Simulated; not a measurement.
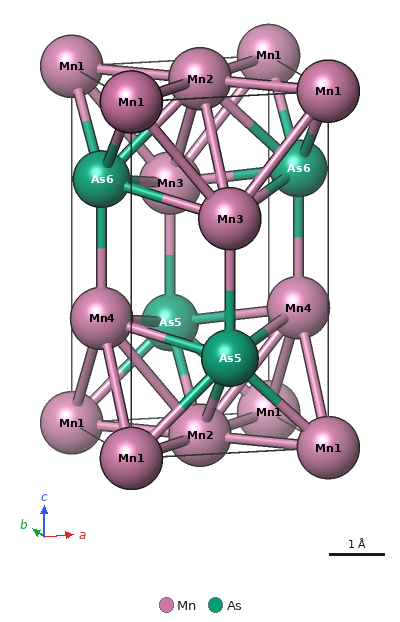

The starting structure (ball-and-stick view of the cell of the calculation, seen slightly off an axis; atoms are numbered from 1 in the order of the input).

# Run report: Mn$_{2}$As, geometry relaxation (part 1 of 3)

System: Mn$_{2}$As (6 atoms in the cell).
Method: DFT r2SCAN, scalar-relativistic, plane waves, PAW, spin-polarised.

The structure derives from an entry of the Crystallography Open Database. Figures and captions count atoms from 1; the log counts them from 0 in places.

## The input
```yaml
crystal:
  lattice:
    - [3.7590406038, 0.0, 0.0]
    - [0.0, 3.7590406038, 0.0]
    - [0.0, 0.0, 6.6222985829]
  atoms:
    - { symbol: Mn, position: [0.0, 0.0, 0.0], spin: 2.93 }
    - { symbol: Mn, position: [0.5, 0.5, 0.0], spin: 2.93 }
    - { symbol: Mn, position: [0.5, 0.0, 0.6572913702], spin: 4.07 }
    - { symbol: Mn, position: [0.0, 0.5, 0.3427086298], spin: 4.07 }
    - { symbol: As, position: [0.5, 0.0, 0.2665839145] }
    - { symbol: As, position: [0.0, 0.5, 0.7334160855] }
basis:
  ecutwfc: 500
  ecutrho_ratio: 4
kpoints:
  mp_grid: { grid: [12, 12, 6] }
hamiltonian:
  xc: r2scan
scf:
  occupations: { method: gaussian, width: 0.05 }
output:
  forces: true
  stress: true
  eigenvalues: true
  populations: true
magnetization:
  spin_polarized: true
relax:
  f_tol: 0.04
  max_steps: 40
  cell: { stress_tol: 0.4, fix: [volume] }
```

Run on 4 threads of Arm Neoverse N1, 98 GiB of memory available, shared host.

Launched with:
```bash
dft run input.yaml --threads 4 --pin off --max-ram 10240MiB --backend cpu --events-out ev --progress --plain --runs-dir out
```

## Log
```
Engine: dft, aarch64-unknown-linux-gnu
Pseudopotentials: kind: paw
Pseudopotential: Mn, paw, valence charge 15, recommended cutoff 500 eV (meta_gga), Mn.paw
Pseudopotential: As, paw, valence charge 15, recommended cutoff 500 eV (meta_gga), As.paw
Functional definition: r2SCAN
  parameter k0 = 0.174
  parameter k1 = 0.065
  parameter a1 = 4.9479
  exchange = r2scan_x(k0 = k0, k1 = k1, a1 = a1)
  correlation = r2scan_c
Crystal: 6 atoms, lattice volume = 93.576 Å³
Basis set: ecut = 500 eV, 2377 PW (Γ), exchange–correlation on 120×120×200 points (64 copies of the dense FFT grid, shifted against one another)
Bands: 63, of which v1, the nominal top of the filled ones, is band 45 counted from 1 (44 counted from 0)
Symmetry: 16 space group operations
Space group: P4/nmm (ITA 129), of the structure as read, at distance tolerance 4.5e-5 Å
Magnetic group: BNS 129.411 (UNI 1071), of the structure as read, at distance tolerance 4.5e-5 Å
k-points: 112 of 864
Non-local potential: Mn, projectors of the file, l = 0: 3, l = 1: 2, l = 2: 3, l = 3: 1
Non-local potential: As, projectors of the file, l = 0: 2, l = 1: 2, l = 2: 3, l = 3: 1
PAW form: soft (Blöchl's): semilocal exchange-correlation on the pseudo side does not see the compensation charge
PAW frozen core: Mn, regenerated for the run's functional (the file was generated under x = pbe(κ = 0.804, μ = 0.2195149727645171), c = pbe(β = 0.06672455060314922))
PAW frozen core: As, regenerated for the run's functional (the file was generated under x = pbe(κ = 0.804, μ = 0.2195149727645171), c = pbe(β = 0.06672455060314922))
PAW one-centre angular grid: Mn, 590 points (default); XC on 160 Gauss nodes
PAW one-centre angular grid: As, 590 points (default); XC on 160 Gauss nodes
Initial density: superposition of atomic densities (chi_scale 0.1, normalization cell, long waves kept (reshape's long-wave potential 0.07 eV rms))
Starting moments: Σ|m| = 14 μB on 4 of 6 sites
Initial wavefunctions: pseudopotential atomic-orbital guess
Functional: x = r2scan, c = r2scan; τ floored in thin density (d = 2e-4 eV/Å³)
SCF iter   1: F=—  HF=-25343.483486 eV  |F-HF|=—  |Δ(HF+E_count)|=         —  Δρ=6.48e-2 (↑6.48e-2 ↓2.38e-2)  dr2=9.28e0  dr2_τ=3.87e-2  dr2_m=9.80e-1  M=14.098 μB ∫|m|=14.656 μB  β_m=1.00  ethr=3.10e-3  ⟨swp⟩=5.5  Hψ=46060  notcnv=0  defer=54
Mixer restart at iter 1: flushing history
preconditioner: auto → Kerker (q_TF=auto, 2.711 Å⁻¹)  [metal: Δε(μ)=0.002 eV  Ē_g=8.261 eV  σ=0.050 eV  W_gap=0.02  n_scr=36 (ndim 8)  ℏωp=23.7 eV  f_vac=0.000  D(μ)=4.04/eV (n_scr^D=36)]
spin=Collinear: Kerker preconditioning applied to the charge; magnetization (m = ρ↑ − ρ↓) channel mixes plain (no charge-response kernel on spin).
SCF iter   2: F=—  HF=-25345.348853 eV  |F-HF|=—  |Δ(HF+E_count)|=    1.87e0  Δρ=2.47e-2 (↑2.43e-2 ↓2.47e-2)  dr2=6.30e0  dr2_τ=1.50e-2  dr2_m=1.14e-2  M=13.985 μB ∫|m|=14.795 μB  β_m=1.00  ethr=3.10e-3  ⟨swp⟩=2.3  Hψ=21751  notcnv=0  defer=1387  κ⁻¹=1.0e0(r=1)
SCF iter   3: F=—  HF=-25346.848120 eV  |F-HF|=—  |Δ(HF+E_count)|=    1.50e0  Δρ=1.30e-2 (↑1.30e-2 ↓1.27e-2)  dr2=3.31e0  dr2_τ=1.89e-3  dr2_m=2.76e-3  M=14.032 μB ∫|m|=14.956 μB  β_m=1.00  ethr=3.10e-3  ⟨swp⟩=2.2  Hψ=19643  notcnv=0  defer=1387  κ⁻¹=2.2e-1(r=2)
SCF iter   4: F=—  HF=-25346.238589 eV  |F-HF|=—  |Δ(HF+E_count)|=   6.10e-1  Δρ=1.18e-2 (↑1.02e-2 ↓1.18e-2)  dr2=7.99e-1  dr2_τ=6.23e-3  dr2_m=9.81e-3  M=14.295 μB ∫|m|=15.199 μB  β_m=1.00  ethr=3.10e-3  ⟨swp⟩=2.7  Hψ=22208  notcnv=0  defer=1371  κ⁻¹=1.4e-2(r=3)
SCF iter   5: F=—  HF=-25346.350949 eV  |F-HF|=—  |Δ(HF+E_count)|=   1.12e-1  Δρ=8.47e-3 (↑5.89e-3 ↓8.47e-3)  dr2=1.43e-1  dr2_τ=1.46e-3  dr2_m=7.77e-3  M=14.519 μB ∫|m|=15.321 μB  β_m=1.00  ethr=8.88e-4  ⟨swp⟩=2.7  Hψ=24676  notcnv=0  defer=1365  κ⁻¹=1.7e-3(r=4)
SCF iter   6: F=—  HF=-25346.735099 eV  |F-HF|=—  |Δ(HF+E_count)|=         —  Δρ=7.66e-3 (↑2.94e-3 ↓7.66e-3)  dr2=4.72e-2  dr2_τ=7.77e-4  dr2_m=2.01e-2  M=14.505 μB ∫|m|=15.383 μB  β_m=1.00  ethr=1.59e-4  ⟨swp⟩=2.5  Hψ=27241  notcnv=0  defer=1359
Mixer restart at iter 6: flushing history
SCF iter   7: F=—  HF=-25346.755299 eV  |F-HF|=—  |Δ(HF+E_count)|=   2.02e-2  Δρ=4.58e-3 (↑1.66e-3 ↓4.58e-3)  dr2=3.62e-2  dr2_τ=2.38e-4  dr2_m=3.53e-3  M=14.547 μB ∫|m|=15.430 μB  β_m=1.00  ethr=5.25e-5  ⟨swp⟩=2.0  Hψ=18434  notcnv=0  defer=1352  κ⁻¹=1.0e0(r=1)
SCF iter   8: F=—  HF=-25346.788536 eV  |F-HF|=—  |Δ(HF+E_count)|=   3.32e-2  Δρ=3.00e-3 (↑1.51e-3 ↓3.00e-3)  dr2=2.54e-2  dr2_τ=6.09e-5  dr2_m=1.20e-3  M=14.611 μB ∫|m|=15.493 μB  β_m=1.00  ethr=4.02e-5  ⟨swp⟩=2.0  Hψ=18474  notcnv=0  defer=1352  κ⁻¹=1.2e-1(r=2)
SCF iter   9: F=—  HF=-25346.806521 eV  |F-HF|=—  |Δ(HF+E_count)|=   1.80e-2  Δρ=1.95e-3 (↑1.33e-3 ↓1.95e-3)  dr2=1.83e-2  dr2_τ=1.51e-5  dr2_m=5.17e-4  M=14.667 μB ∫|m|=15.542 μB  β_m=1.00  ethr=2.82e-5  ⟨swp⟩=2.0  Hψ=18026  notcnv=0  defer=1352  κ⁻¹=1.7e-2(r=3)
SCF iter  10: F=—  HF=-25346.814763 eV  |F-HF|=—  |Δ(HF+E_count)|=   8.24e-3  Δρ=6.84e-4 (↑5.27e-4 ↓6.84e-4)  dr2=1.10e-3  dr2_τ=1.19e-5  dr2_m=1.30e-4  M=14.713 μB ∫|m|=15.571 μB  β_m=1.00  ethr=2.04e-5  ⟨swp⟩=2.0  Hψ=25424  notcnv=0  defer=1352  κ⁻¹=1.3e-3(r=4)
SCF iter  11: F=—  HF=-25346.815421 eV  |F-HF|=—  |Δ(HF+E_count)|=   6.59e-4  Δρ=3.70e-4 (↑2.70e-4 ↓3.70e-4)  dr2=3.20e-4  dr2_τ=4.06e-6  dr2_m=7.93e-6  M=14.726 μB ∫|m|=15.589 μB  β_m=1.00  ethr=1.22e-6  ⟨swp⟩=2.0  Hψ=25582  notcnv=0  defer=1352  κ⁻¹=4.5e-4(r=5)
SCF iter  12: F=—  HF=-25346.815573 eV  |F-HF|=—  |Δ(HF+E_count)|=   1.52e-4  Δρ=2.30e-4 (↑2.21e-4 ↓2.30e-4)  dr2=1.97e-4  dr2_τ=1.65e-6  dr2_m=5.74e-7  M=14.725 μB ∫|m|=15.589 μB  β_m=1.00  ethr=3.56e-7  ⟨swp⟩=1.2  Hψ=14214  notcnv=0  defer=1352  κ⁻¹=4.0e-4(r=6)
SCF iter  13: F=—  HF=-25346.815608 eV  |F-HF|=—  |Δ(HF+E_count)|=   3.46e-5  Δρ=6.58e-5 (↑6.58e-5 ↓5.27e-5)  dr2=6.79e-6  dr2_τ=8.35e-8  dr2_m=8.06e-7  M=14.729 μB ∫|m|=15.593 μB  β_m=1.00  ethr=2.19e-7  ⟨swp⟩=2.0  Hψ=21070  notcnv=0  defer=1352  κ⁻¹=2.8e-4(r=7)
SCF iter  14: F=—  HF=-25346.815639 eV  |F-HF|=—  |Δ(HF+E_count)|=   3.10e-5  Δρ=6.17e-5 (↑6.17e-5 ↓4.94e-5)  dr2=4.80e-6  dr2_τ=7.23e-8  dr2_m=1.65e-7  M=14.729 μB ∫|m|=15.592 μB  β_m=1.00  ethr=7.55e-9  ⟨swp⟩=2.0  Hψ=24150  notcnv=0  defer=1352  κ⁻¹=2.2e-5(r=8)
SCF iter  15: F=—  HF=-25346.815665 eV  |F-HF|=—  |Δ(HF+E_count)|=   2.67e-5  Δρ=4.14e-5 (↑3.26e-5 ↓4.14e-5)  dr2=2.48e-6  dr2_τ=2.34e-8  dr2_m=2.81e-7  M=14.728 μB ∫|m|=15.591 μB  β_m=1.00  ethr=5.33e-9  ⟨swp⟩=2.0  Hψ=23984  notcnv=0  defer=1352  κ⁻¹=9.8e-6(r=8)
SCF iter  16: F=—  HF=-25346.815677 eV  |F-HF|=—  |Δ(HF+E_count)|=   1.13e-5  Δρ=1.87e-5 (↑1.87e-5 ↓1.75e-5)  dr2=9.80e-7  dr2_τ=5.53e-9  dr2_m=2.62e-8  M=14.727 μB ∫|m|=15.590 μB  β_m=1.00  ethr=2.75e-9  ⟨swp⟩=2.0  Hψ=23999  notcnv=0  defer=1352  κ⁻¹=7.7e-6(r=8)
SCF iter  17: F=—  HF=-25346.815678 eV  |F-HF|=—  |Δ(HF+E_count)|=   1.04e-6  Δρ=1.17e-5 (↑1.10e-5 ↓1.17e-5)  dr2=4.73e-7  dr2_τ=2.02e-9  dr2_m=1.25e-8  M=14.727 μB ∫|m|=15.590 μB  β_m=1.00  ethr=1.09e-9  ⟨swp⟩=2.0  Hψ=17110  notcnv=0  defer=1352  κ⁻¹=1.2e-6(r=8)
SCF iter  18: F=—  HF=-25346.815678 eV  |F-HF|=—  |Δ(HF+E_count)|=   5.57e-7  Δρ=5.58e-6 (↑5.58e-6 ↓4.93e-6)  dr2=4.22e-8  dr2_τ=6.45e-10  dr2_m=1.06e-8  M=14.726 μB ∫|m|=15.589 μB  β_m=1.00  ethr=5.25e-10  ⟨swp⟩=2.0  Hψ=24181  notcnv=0  defer=1352  κ⁻¹=4.5e-5(r=8)
SCF iter  19: F=—  HF=-25346.815679 eV  |F-HF|=—  |Δ(HF+E_count)|=   3.09e-7  Δρ=2.07e-6 (↑1.98e-6 ↓2.07e-6)  dr2=7.23e-9  dr2_τ=1.47e-10  dr2_m=7.97e-10  M=14.726 μB ∫|m|=15.589 μB  β_m=1.00  ethr=4.69e-11  ⟨swp⟩=2.0  Hψ=23791  notcnv=0  defer=1352  κ⁻¹=3.2e-5(r=8)
SCF iter  20: F=-25346.815679 eV  HF=-25346.815679 eV  |F-HF|=1.24e-9  |Δ(HF+E_count)|=   2.96e-8  Δρ=1.69e-6 (↑1.69e-6 ↓1.67e-6)  dr2=9.72e-9  dr2_τ=7.45e-11  dr2_m=1.24e-10  M=14.726 μB ∫|m|=15.589 μB  ethr=8.03e-12  ⟨swp⟩=8.4  Hψ=59926  notcnv=0
SCF 1 converged in 20 iterations: F = -25346.815679 eV  dr2 = 9.72e-9
  greatest PAW one-centre occupation: 1.005 electrons in one spin orbital (limit 2), on the Mn atom at site 3 (counted from 0), in its partial waves of l = 1
relax step   1: F+E_penalty+E_count = -25346.81567871 eV  Δ(F+E_penalty+E_count) = +0.000e0 eV  max|allowed force component| = 3.258e-1 eV/Å  Δτ_max = 0.0000 Å  P = -0.323 GPa  Ω = 93.576 Å³  fix = [volume]  reactions: volume -0.323 GPa  (20 SCF iters, dr2 threshold 1.00e-7 eV, accepted)
Basis set: ecut = 500 eV, 2375 PW (Γ), exchange–correlation on 120×120×200 points (64 copies of the dense FFT grid, shifted against one another)
Initial density: handed on by an earlier stage of this run
Starting moments: Σ|m| = 14 μB on 4 of 6 sites; this step starts from the density that it was given
Initial wavefunctions: those handed on with the density
iter 1 solved again at ethr=1.66e-4 eV; its pass at ethr=3.10e-3 eV (dr2=1.49e-1 eV) is discarded
```

The r2SCAN fixed-volume relaxation behind this (6 atoms in its input) took 8.7 min of wall time on 4 threads of Arm Neoverse N1. The machine was shared, and the program was a development build.
